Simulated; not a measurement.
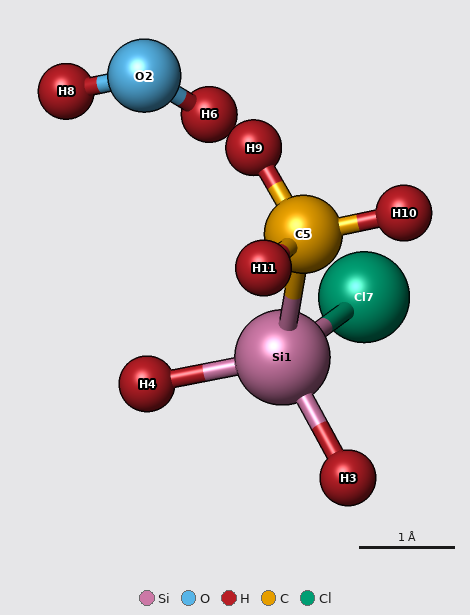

Figure 1. The structure (ball-and-stick view, seen at a tilt; atoms are numbered from 1 in the order of the input).

Single-point calculation of CH$_{7}$ClOSi

The run: single-point calculation of CH$_{7}$ClOSi. Method and program: RKS PBE0-D4/def2-TZVPP.

The geometry is the product side of a reaction. The reaction was set up to form Si1–Cl7 and O2–H6 and to break Si1–O2 and H6–Cl7 (atoms counted from 1 in the order of the input); sticks are drawn by distance alone. The geometry comes from this level: PBE0-D4/def2-TZVP.

## Input
```yaml
crystal:
  periodic: [false, false, false]
  atoms:
    - {symbol: Si, position_ang: [-0.777876, 0.279524, -0.943643]}
    - {symbol: O, position_ang: [1.737001, 0.753212, 1.436534]}
    - {symbol: H, position_ang: [-1.738402, 0.119625, -2.063019]}
    - {symbol: H, position_ang: [-1.072234, 1.537690, -0.218153]}
    - {symbol: C, position_ang: [-0.745339, -1.196335, 0.173441]}
    - {symbol: H, position_ang: [1.978330, 0.788007, 0.504897]}
    - {symbol: Cl, position_ang: [1.081746, 0.532834, -1.839886]}
    - {symbol: H, position_ang: [1.770838, 1.663371, 1.738673]}
    - {symbol: H, position_ang: [-0.026067, -1.032079, 0.978087]}
    - {symbol: H, position_ang: [-0.471691, -2.097905, -0.378213]}
    - {symbol: H, position_ang: [-1.736207, -1.347746, 0.611382]}
basis:
  gaussian: {orbitals: def2-TZVPP}
hamiltonian: {xc: pbe0, dispersion: d4}
output: {orbitals: {seedname: orbitals}}
```

Run as:
```bash
dft run in.yaml --threads 4 --pin off --events-out ev --progress --plain --max-ram 9574MiB
```

## The program's output
```
Functional definition: PBE0
  name "PBE0"
  cite "Adamo & Barone, J. Chem. Phys. 110, 6158 (1999) doi:10.1063/1.478522"
  cite "Perdew, Burke & Ernzerhof, Phys. Rev. Lett. 77, 3865 (1996) doi:10.1103/PhysRevLett.77.3865"
  parent pbe
  parameter a = 0.25
  parameter kappa = 0.804
  parameter beta = 0.06672455060314922
  exchange = (1 - a)*pbe_x(kappa = kappa, mu = beta*pi^2/3) + a*exact_x
  correlation = pbe_c(beta = beta)
1360 factors; their error is unknown
mean field evaluation 1: about -23582.5612 eV, gradient 6.8e1 eV
mean field evaluation 2: about -23575.4384 eV, gradient 8.9e1 eV
mean field evaluation 4: about -23591.2140 eV, gradient 3.8e0 eV
mean field evaluation 8: about -23591.2450 eV, gradient 3.3e-2 eV
mean field evaluation 16: about -23591.2945 eV, gradient 1.8e-5 eV
mean field -23591.29453956 eV, -866.9640835749 hartree, gradient 1.8e-5 eV, S^2 0.000000; 0 other end points of the search recorded, 0 dependent functions left out
reference -23591.29457195 eV, -866.9640847655 hartree; 26, 26 occupied and 218, 218 virtual orbitals, 1360 factors
Total energy: -23591.46883683 eV, -866.9704888816 hartree
```

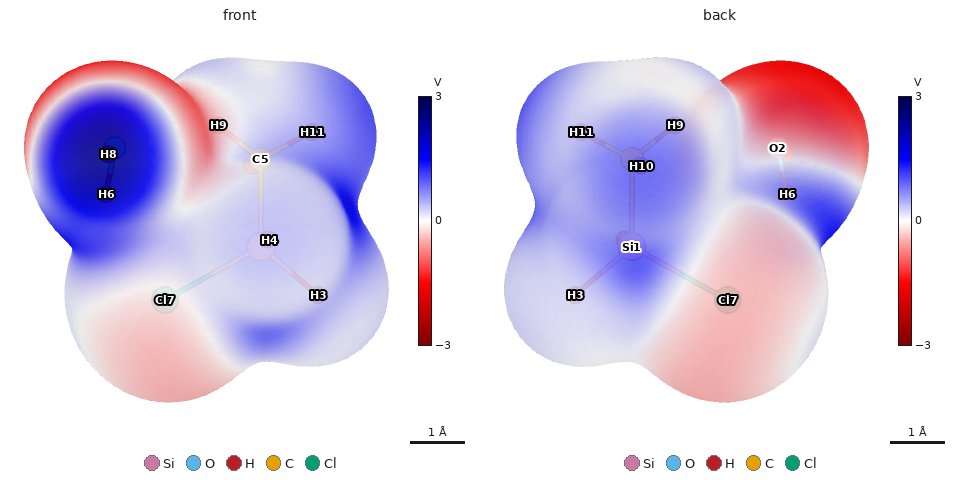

Figure 2. The electrostatic potential painted on the density surface at 0.002 e/bohr³, seen at a tilt and from behind; the colour scale runs from red (negative) to blue (positive).

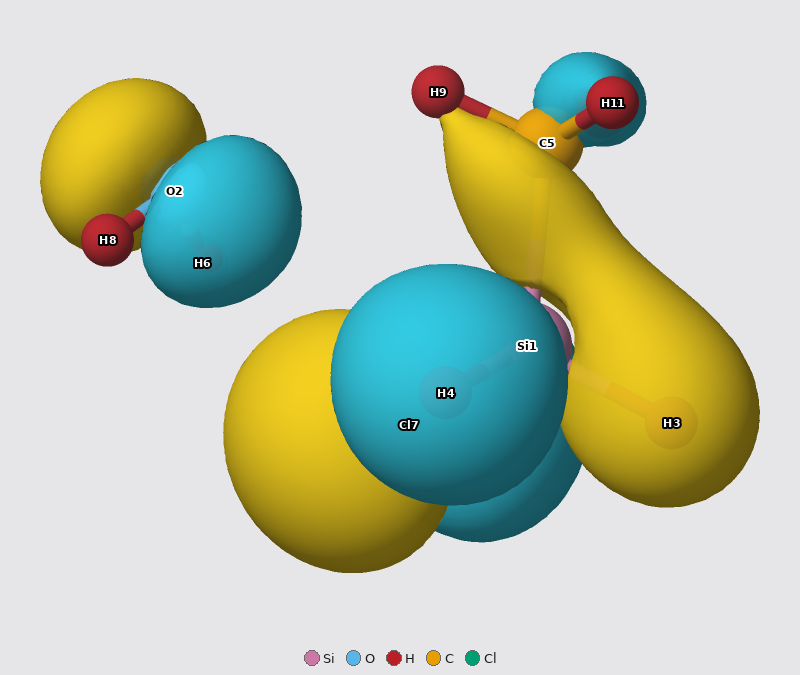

Figure 3. The HOMO−1 at ±0.08 Å⁻³ᐟ² (yellow and cyan are the two phases), seen face on. By Hirshfeld shares it lies mainly on Cl7 (50 %), O2 (15 %), Si1 (15 %) and H4 (10 %). Its energy is −8.87 eV.

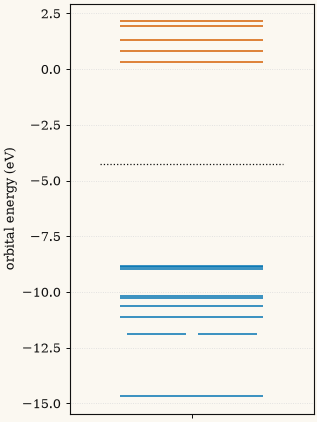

Figure 4. Orbital energies near the frontier; the dotted line parts filled from empty levels, and levels within 0.02 eV of each other stand side by side. Highest filled −8.81 eV, lowest empty 0.34 eV, 9.15 eV apart.

## Summary

| quantity | value |
| --- | --- |
| outcome | converged |
| total energy | −23591.4688 eV |
| mean-field energy | −23591.2946 eV |
| dispersion energy | −0.1743 eV |
| SCF solution under orbital rotations | stable |
| HOMO | −8.81 eV |
| LUMO | 0.34 eV |
| hardware | 4 threads of Arm Neoverse V1, 23 GiB of memory available, shared host |
| wall time | 4 s (CPU time 12 s) |
| peak memory | 0.58 GiB |
